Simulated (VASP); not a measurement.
Run report: Li$_{2}$Rh$_{3}$, single-point calculation

The run: single-point calculation of Li$_{2}$Rh$_{3}$ (slab, 5 atoms in the cell). Method and program: Kohn-Sham DFT of a periodic cell, PBEsol, VASP PAW PBE potentials, recommended, no spin polarisation (VASP 6.6.1).

The structure derives from a Materials Project entry. It belongs to a series of runs on one base structure; here: scf = ALGO=Normal IMIX=4 AMIX=0.6 BMIX=1.0 MAXMIX=-45 NELMDL=-5 EDIFF=1e-06 NELM=100 empty=6; the (0 0 1) slab of LiRh, cut from the database cell, not relaxed.

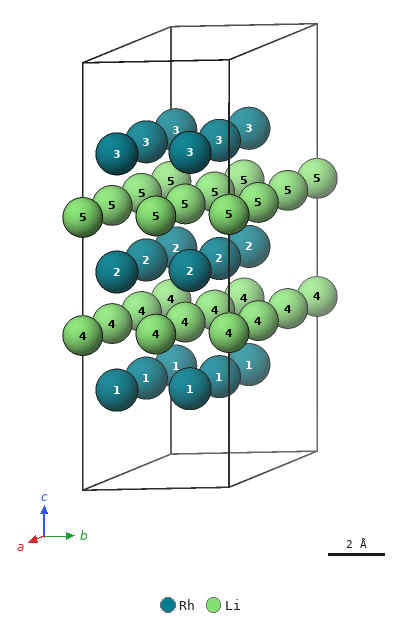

The structure (spheres-only view of the 3 × 2 repeat of the cell, with the vacuum cut short, seen slightly off an axis; atoms are numbered from 1 in the order of the input).

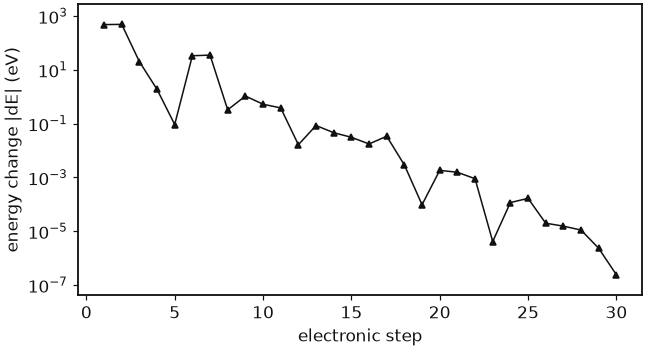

Convergence of the self-consistent field: energy change |dE| against the electronic step. It takes 30 electronic steps. The density is held fixed in the first few steps, and dE rises again when its update begins.

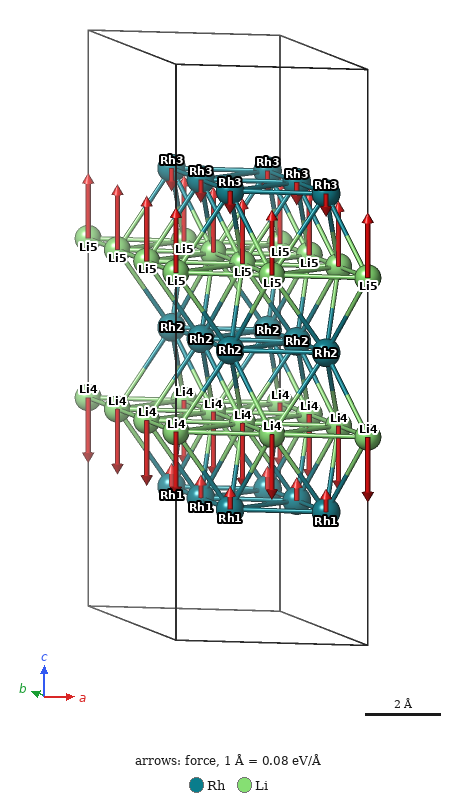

Forces on the atoms as red arrows (ball-and-stick view of the 2 × 3 repeat of the cell, with the vacuum cut short, seen slightly off an axis; atoms are numbered from 1 in the order of the input). The largest act on Li4, Li5 (0.14 eV/Å); Rh1, Rh3 (0.05 eV/Å). The geometry is not a stationary point of this energy.

These pictures come from the run below.

INCAR
```
ALGO = Normal
AMIX = 0.6
BMIX = 1.0
DIPOL = 0.5 0.5 0.500
EDIFF = 1E-6
ENCUT = 520
GGA = PS
IDIPOL = 3
IMIX = 4
ISIF = 2
ISMEAR = 0
LASPH = T
LCHARG = F
LDIPOL = T
LREAL = F
LWAVE = F
MAXMIX = -45
NBANDS = 32
NELM = 100
NELMDL = -5
PREC = Accurate
SIGMA = 0.05
```

KPOINTS
```
k-points
0
Gamma
  7 7 1
```

POSCAR
```
Li2Rh3
1.0
    2.6523004602      0.0000000000      0.0000000000
   -1.3261502301      2.2969595770      0.0000000000
    0.0000000000      0.0000000000     23.6532088200
Rh Li
3 2
Direct
    0.6666666700      0.3333333400      0.3170817142
    0.6666666700      0.3333333400      0.5000000000
    0.6666666700      0.3333333400      0.6829182858
    0.0000000000      0.0000000000      0.4085408571
    0.0000000000      0.0000000000      0.5914591429
```

Launch command:
```bash
cat potpaw_PBE.64/Rh_pv/POTCAR potpaw_PBE.64/Li_sv/POTCAR > POTCAR
mpirun -np 1 vasp_std > vasp.out
```

OSZICAR
```
N       E                     dE             d eps       ncg     rms          rms(c)
DAV:   1     0.475119639299E+03    0.47512E+03   -0.31055E+04   664   0.157E+03
DAV:   2    -0.905916423980E+01   -0.48418E+03   -0.46946E+03   584   0.456E+02
DAV:   3    -0.290659168890E+02   -0.20007E+02   -0.19639E+02   856   0.843E+01
DAV:   4    -0.309200814563E+02   -0.18542E+01   -0.18316E+01   800   0.208E+01
DAV:   5    -0.310120870443E+02   -0.92006E-01   -0.92002E-01   728   0.390E+00    0.158E+01
DAV:   6    -0.640881071837E+02   -0.33076E+02   -0.14486E+02   568   0.677E+01    0.439E+01
DAV:   7    -0.291900881483E+02    0.34898E+02   -0.81718E+01   616   0.314E+01    0.984E+00
DAV:   8    -0.288666747296E+02    0.32341E+00   -0.21379E+01   544   0.248E+01    0.130E+01
DAV:   9    -0.278134401282E+02    0.10532E+01   -0.24685E+01   632   0.151E+01    0.664E+00
DAV:  10    -0.272915400631E+02    0.52190E+00   -0.58468E-01   576   0.565E+00    0.476E+00
DAV:  11    -0.269111828393E+02    0.38036E+00   -0.65410E-01   608   0.343E+00    0.271E+00
DAV:  12    -0.268948481021E+02    0.16335E-01   -0.52068E-02   592   0.842E-01    0.149E+00
DAV:  13    -0.269792679166E+02   -0.84420E-01   -0.15354E-01   592   0.957E-01    0.507E+00
DAV:  14    -0.269336702708E+02    0.45598E-01   -0.21091E+00   568   0.175E+00    0.211E+00
DAV:  15    -0.269028030524E+02    0.30867E-01   -0.65103E-03   544   0.455E-01    0.190E+00
DAV:  16    -0.269202237618E+02   -0.17421E-01   -0.61016E-01   552   0.929E-01    0.336E+00
DAV:  17    -0.268865090881E+02    0.33715E-01   -0.40389E-01   536   0.831E-01    0.622E-01
DAV:  18    -0.268836150937E+02    0.28940E-02   -0.67244E-03   584   0.247E-01    0.327E-01
DAV:  19    -0.268835189681E+02    0.96126E-04   -0.46156E-03   560   0.146E-01    0.327E-01
DAV:  20    -0.268853394475E+02   -0.18205E-02   -0.13953E-02   592   0.261E-01    0.892E-01
DAV:  21    -0.268837937450E+02    0.15457E-02   -0.20554E-02   560   0.288E-01    0.491E-01
DAV:  22    -0.268829023649E+02    0.89138E-03   -0.22973E-03   552   0.117E-01    0.615E-02
DAV:  23    -0.268829064961E+02   -0.41312E-05   -0.65245E-05   576   0.300E-02    0.299E-02
DAV:  24    -0.268830222334E+02   -0.11574E-03   -0.18025E-05   512   0.174E-02    0.439E-02
DAV:  25    -0.268831880215E+02   -0.16579E-03   -0.13607E-04   520   0.364E-02    0.107E-01
DAV:  26    -0.268832077908E+02   -0.19769E-04   -0.90410E-05   512   0.271E-02    0.971E-03
DAV:  27    -0.268832231778E+02   -0.15387E-04   -0.27633E-06   456   0.631E-03    0.132E-02
DAV:  28    -0.268832341734E+02   -0.10996E-04   -0.14541E-06   424   0.468E-03    0.113E-02
DAV:  29    -0.268832364799E+02   -0.23065E-05   -0.13935E-06   392   0.313E-03    0.750E-04
DAV:  30    -0.268832367205E+02   -0.24058E-06   -0.53565E-08   352   0.117E-03
   1 F= -.26883237E+02 E0= -.26867882E+02  d E =-.307104E-01
```

Parts of OUTCAR
```
AMIX = 0.6
   EDIFF = 1E-6
   ENCUT = 520
   GGA = PS
   IMIX = 4
   ISIF = 2
   ISMEAR = 0
   LASPH = T
   LREAL = F
   NELM = 100
   NELMDL = -5
   PREC = Accurate

 Found      8 irreducible k-points:

 Following reciprocal coordinates:
            Coordinates               Weight
  0.000000  0.000000  0.000000      1.000000
  0.142857 -0.000000  0.000000      6.000000
  0.285714 -0.000000  0.000000      6.000000
  0.428571 -0.000000  0.000000      6.000000
  0.142857  0.142857  0.000000      6.000000
  0.285714  0.142857  0.000000     12.000000
   k-points           NKPTS =      8   k-points in BZ     NKDIM =      8   number of bands    NBANDS=     32
   number of dos      NEDOS =    301   number of ions     NIONS =      5
   total plane-waves  NPLWV =  72000
   dimension x,y,z NGX =    20 NGY =   20 NGZ =  180
   dimension x,y,z NGXF=    40 NGYF=   40 NGZF=  360
   ions per type =               3   2
   NGX,Y,Z   is equivalent  to a cutoff of  12.54, 12.54, 12.65 a.u.
   NGXF,Y,Z  is equivalent  to a cutoff of  25.07, 25.07, 25.30 a.u.
 SYSTEM =  unknown system
   PREC   = accura    normal or accurate (medium, high low for compatibility)
   ISTART =      0    job   : 0-new  1-cont  2-samecut
   ICHARG =      2    charge: 1-file 2-atom 10-const
   ISPIN  =      1    spin polarized calculation?
   LNONCOLLINEAR =      F non collinear calculations
   LSORBIT =      F    spin-orbit coupling
   LASPH  =      T    aspherical Exc in radial PAW
   ENCUT  =  520.0 eV  38.22 Ry    6.18 a.u.   4.93  4.93 43.98*2*pi/ulx,y,z
   NELM   =    100;   NELMIN=  2; NELMDL= -5     # of ELM steps
   EDIFF  = 0.1E-05   stopping-criterion for ELM
   LREAL  =      F    real-space projection
   EDIFFG = 0.1E-04   stopping-criterion for IOM
   NSW    =      0    number of steps for IOM
   IBRION =     -1    ionic relax: 0-MD 1-quasi-New 2-CG
   NFREE  =      0    steps in history (QN), initial steepest desc. (CG)
   ISIF   =      2    stress and relaxation
   ISYM   =      2    0-nonsym 1-usesym 2-fastsym
   POTIM  = 0.5000    time-step for ionic-motion
   TEBEG  =    0.0;   TEEND  =   0.0 temperature during run
   PSTRESS=    0.0 pullay stress
   NELECT =      51.0000    total number of electrons
   NUPDOWN=      -1.0000    fix difference up-down
   EMIN   =  10.00;   EMAX   =-10.00  energy-range for DOS
   EFERMI =   0.00;   METHOD = LEGACY
   ISMEAR =     0;   SIGMA  =   0.05  broadening in eV -4-tet -1-fermi 0-gaus
   EFERMI_NEDOS =   21; number of points for ismear=-14 and -15
   IALGO  =     38    algorithm
   IMIX   =      4    mixing-type and parameters
     AMIX     =   0.60;   BMIX     =  1.00
     AMIX_MAG =   2.40;   BMIX_MAG =  1.00
  volume/ion in A,a.u.               =      28.82       194.49
  Fermi-wavevector in a.u.,A,eV,Ry     =   1.158003  2.188307 18.245003  1.340970
  Thomas-Fermi vector in A             =   2.294609
   LORBIT       =      0    0 simple, 1 ext, 2 COOP (PROOUT), +10 PAW based schemes
   GGA     = PS    functional components
   LHFCALC =     F    Hartree Fock is set to
   AEXX    =    0.0000 exact exchange contribution
   IVDW    =     0    specifies the selected vdW correction
   LEPSILON=     F    determine dielectric tensor
   LRPA    =     F    only Hartree local field effects (RPA)
 non-spin polarized calculation
 Gauss-broadening in eV      SIGMA  =   0.05
  energy-cutoff  :      520.00
  volume of cell :      144.10
 maximum number of plane-waves:      3923
 NGX is ok and might be reduce to    20
   NGX =  9   NGY =  9   NGZ = 87

 dipolmoment           0.000000      0.000000      0.000000 electrons x Angstroem

 number of electron      50.9999997 magnetization

 dipolmoment           0.000000      0.000000     -0.000000 electrons x Angstroem

 Free energy of the ion-electron system (eV)
  ---------------------------------------------------
  ext. energy  EPLUGINS =         0.00000000
  ---------------------------------------------------
  free energy    TOTEN  =       -26.88323672 eV

  energy without entropy =      -26.85252628  energy(sigma->0) =      -26.86788150

 E-fermi :   0.1944     XC(G=0):  -6.2880     alpha+bet : -7.4531

 val. band max:        0.1886694450   @ k =   0.1429   0.1429   0.0000
 cond. band min:       0.1989146425   @ k =   0.1429   0.1429   0.0000
 fundamental gap:      0.0102451975
 Fermi energy:         0.1944220108

 k-point     1 :       0.0000    0.0000    0.0000
  band No.  band energies     occupation
      1     -45.3596      2.00000
      2     -45.3596      2.00000
      3     -45.3596      2.00000
      4     -45.3596      2.00000
      5     -45.3105      2.00000
      6     -45.3068      2.00000
      7     -45.3058      2.00000
      8     -45.3058      2.00000
      9     -45.2994      2.00000
     10     -43.8725      2.00000
     11     -43.8643      2.00000
     12      -5.4568      2.00000
     13      -5.1410      2.00000
     14      -5.1214      2.00000
     15      -2.9782      2.00000
     16      -2.4220      2.00000
     17      -1.7648      2.00000
     18      -1.7376      2.00000
     19      -1.7376      2.00000
     20      -1.7363      2.00000
     21      -1.7363      2.00000
     22      -1.7304      2.00000
     23      -1.7304      2.00000
     24      -0.2391      2.00000
     25       0.6165      0.00000
     26       0.6165      0.00000
     27       0.6764      0.00000
     28       0.6764      0.00000
     29       0.6787      0.00000
     30       0.6787      0.00000
     31       1.2116      0.00000
     32       1.6005      0.00000

 k-point     2 :       0.1429   -0.0000    0.0000
  band No.  band energies     occupation
      1     -45.4833      2.00000
      2     -45.4833      2.00000
      3     -45.4304      2.00000
      4     -45.3889      2.00000
      5     -45.3889      2.00000
      6     -45.3352      2.00000
      7     -45.2919      2.00000
      8     -45.2893      2.00000
      9     -45.2819      2.00000
     10     -43.8609      2.00000
     11     -43.8544      2.00000
     12      -4.7362      2.00000
     13      -4.4090      2.00000
     14      -4.3827      2.00000
     15      -2.7443      2.00000
     16      -2.3128      2.00000
     17      -2.0690      2.00000
     18      -2.0579      2.00000
     19      -2.0494      2.00000
     20      -1.5160      2.00000
     21      -1.1890      2.00000
     22      -1.1880      2.00000
     23      -1.1795      2.00000
     24      -1.1035      2.00000
     25      -0.6448      2.00000
     26      -0.6432      2.00000
     27       0.4711      0.00000
     28       0.5411      0.00000
     29       0.5444      0.00000
     30       1.4767      0.00000
     31       2.6911      0.00000
     32       3.2858      0.00000

 k-point     3 :       0.2857   -0.0000    0.0000
  band No.  band energies     occupation
      1     -45.7556      2.00000
      2     -45.7556      2.00000
      3     -45.7045      2.00000
      4     -45.4543      2.00000
      5     -45.4543      2.00000
      6     -45.4009      2.00000
      7     -45.2506      2.00000
      8     -45.2497      2.00000
      9     -45.2419      2.00000
     10     -43.8351      2.00000
     11     -43.8322      2.00000
     12      -3.9709      2.00000
     13      -3.8500      2.00000
     14      -3.8426      2.00000
     15      -2.6525      2.00000
     16      -2.5004      2.00000
     17      -2.1795      2.00000
     18      -1.8238      2.00000
     19      -1.2272      2.00000
     20      -1.1850      2.00000
     21      -1.1168      2.00000
     22      -0.9116      2.00000
     23      -0.5914      2.00000
     24       0.1556      1.72770
     25       0.2060      0.74328
     26       0.2119      0.62164
     27       0.2354      0.24597
     28       0.2607      0.06103
     29       0.2631      0.05203
     30       2.6145      0.00000
     31       4.4251      0.00000
     32       5.6278      0.00000

 k-point     4 :       0.4286   -0.0000    0.0000
  band No.  band energies     occupation
      1     -45.9688      2.00000
      2     -45.9688      2.00000
      3     -45.9190      2.00000
      4     -45.5062      2.00000
      5     -45.5062      2.00000
      6     -45.4531      2.00000
      7     -45.2180      2.00000
      8     -45.2179      2.00000
      9     -45.2088      2.00000
     10     -43.8145      2.00000
     11     -43.8145      2.00000
     12      -4.3978      2.00000
     13      -4.3334      2.00000
     14      -4.3313      2.00000
     15      -3.1879      2.00000
     16      -2.8799      2.00000
     17      -2.8549      2.00000
     18      -1.3471      2.00000
     19      -0.6013      2.00000
     20      -0.2456      2.00000
     21      -0.0812      2.00000
     22       0.0246      2.00000
     23       0.0328      2.00000
     24       1.4473      0.00000
     25       1.6121      0.00000
     26       1.6122      0.00000
     27       1.6450      0.00000
     28       1.8989      0.00000
     29       2.3159      0.00000
     30       3.6060      0.00000
     31       5.1634      0.00000
     32       8.1279      0.00000

 k-point     5 :       0.1429    0.1429    0.0000
  band No.  band energies     occupation
      1     -45.6633      2.00000
      2     -45.6633      2.00000
      3     -45.6116      2.00000
      4     -45.4541      2.00000
      5     -45.4541      2.00000
      6     -45.4008      2.00000
      7     -45.2620      2.00000
      8     -45.2607      2.00000
      9     -45.2531      2.00000
     10     -43.8422      2.00000
     11     -43.8384      2.00000
     12      -3.5692      2.00000
     13      -3.2633      2.00000
     14      -3.2227      2.00000
     15      -2.6463      2.00000
     16      -2.6217      2.00000
     17      -2.6115      2.00000
     18      -2.3763      2.00000
     19      -2.3224      2.00000
     20      -1.8017      2.00000
     21      -1.6011      2.00000
     22      -1.1083      2.00000
     23      -0.9007      2.00000
     24       0.0869      1.99765
     25       0.1220      1.95947
     26       0.1693      1.52323
     27       0.1887      1.12925
     28       0.1989      0.89888
     29       0.2009      0.85414
     30       2.3971      0.00000
     31       4.0376      0.00000
     32       5.0294      0.00000

 k-point     6 :       0.2857    0.1429    0.0000
  band No.  band energies     occupation
      1     -45.8706      2.00000
      2     -45.8706      2.00000
      3     -45.8202      2.00000
      4     -45.5482      2.00000
      5     -45.5482      2.00000
      6     -45.4954      2.00000
      7     -45.2252      2.00000
      8     -45.2250      2.00000
      9     -45.2163      2.00000
     10     -43.8190      2.00000
     11     -43.8184      2.00000
     12      -3.5678      2.00000
     13      -3.5013      2.00000
     14      -3.4972      2.00000
     15      -2.8609      2.00000
     16      -2.5648      2.00000
     17      -2.5032      2.00000
     18      -1.5275      2.00000
     19      -1.2201      2.00000
     20      -1.1346      2.00000
     21      -1.1155      2.00000
     22      -0.6813      2.00000
     23      -0.4154      2.00000
     24      -0.3216      2.00000
     25      -0.3068      2.00000
     26      -0.2327      2.00000
     27       2.2528      0.00000
     28       2.3651      0.00000
     29       2.7780      0.00000
     30       3.8255      0.00000
     31       5.6602      0.00000
     32       7.5285      0.00000

 [... further k-points ...]

------------------------ aborting loop because EDIFF is reached ----------------------------------------

 vacuum level on the upper side and lower side of the slab       (xc-potential included)        -0.121        -0.121

  FORCE on cell =-STRESS in cart. coord.  units (eV):
  Direction    XX          YY          ZZ          XY          YZ          ZX
  --------------------------------------------------------------------------------------
  -------------------------------------------------------------------------------------
  Total       -4.7393937     -4.7393937      0.1139632      0.0000000      0.0000000      0.0000000
  in kB      -52.6947353    -52.6947353      1.2670946      0.0000000      0.0000000      0.0000000
  external PRESSURE =     -34.7074586 kB  Pullay stress =       0.0000000 kB

 VOLUME and BASIS-vectors are now :
 -----------------------------------------------------------------------------
  energy-cutoff  :      520.00
  volume of cell :      144.10
      direct lattice vectors                 reciprocal lattice vectors
     2.652300460  0.000000000  0.000000000     0.377031190  0.217679059  0.000000000
    -1.326150230  2.296959577  0.000000000     0.000000000  0.435358119  0.000000000
     0.000000000  0.000000000 23.653208820     0.000000000  0.000000000  0.042277562

 POSITION                                       TOTAL-FORCE (eV/Angst)
 -----------------------------------------------------------------------------------
      1.32615      0.76565      7.50000         0.000000      0.000000      0.051115
      1.32615      0.76565     11.82660         0.000000      0.000000      0.000000
      1.32615      0.76565     16.15321        -0.000000     -0.000000     -0.051115
      0.00000      0.00000      9.66330        -0.000000     -0.000000     -0.142772
      0.00000      0.00000     13.98991        -0.000000     -0.000000      0.142772
 -----------------------------------------------------------------------------------
    total drift:                               -0.000001     -0.000047     -0.000000

  FREE ENERGIE OF THE ION-ELECTRON SYSTEM (eV)
  ---------------------------------------------------
  free  energy   TOTEN  =       -26.8832367205 eV

  energy  without entropy=      -26.8525262796  energy(sigma->0) =      -26.86788150

 vacuum level on the upper side and lower side of the slab         5.988         5.988
```

CONTCAR
```
Li2Rh3
   1.00000000000000
     2.6523004602000002    0.0000000000000000    0.0000000000000000
    -1.3261502301000001    2.2969595770000000    0.0000000000000000
     0.0000000000000000    0.0000000000000000   23.6532088199999997
  Rh              Li
     3     2
Direct
     0.6666666699999979    0.3333333400000029    0.3170817142000004
     0.6666666699999979    0.3333333400000029    0.5000000000000000
     0.6666666699999979    0.3333333400000029    0.6829182857999996
     0.0000000000000000    0.0000000000000000    0.4085408571000002
     0.0000000000000000    0.0000000000000000    0.5914591428999998

  0.00000000E+00  0.00000000E+00  0.00000000E+00
  0.00000000E+00  0.00000000E+00  0.00000000E+00
  0.00000000E+00  0.00000000E+00  0.00000000E+00
  0.00000000E+00  0.00000000E+00  0.00000000E+00
  0.00000000E+00  0.00000000E+00  0.00000000E+00
```

Results in brief

| quantity | value |
| --- | --- |
| outcome | converged |
| electrons treated | 51 |
| free energy | −26.8832 eV |
| Fermi energy | 0.194 eV |
| gap on the k-point mesh | none (metallic) |
| largest force (length of the vector) | 0.143 eV/Å |
| hardware | 1 thread of Intel Xeon (Sapphire Rapids), 360 GiB of memory available, shared host |
| wall time | 87 s |
| peak memory | 0.25 GiB |
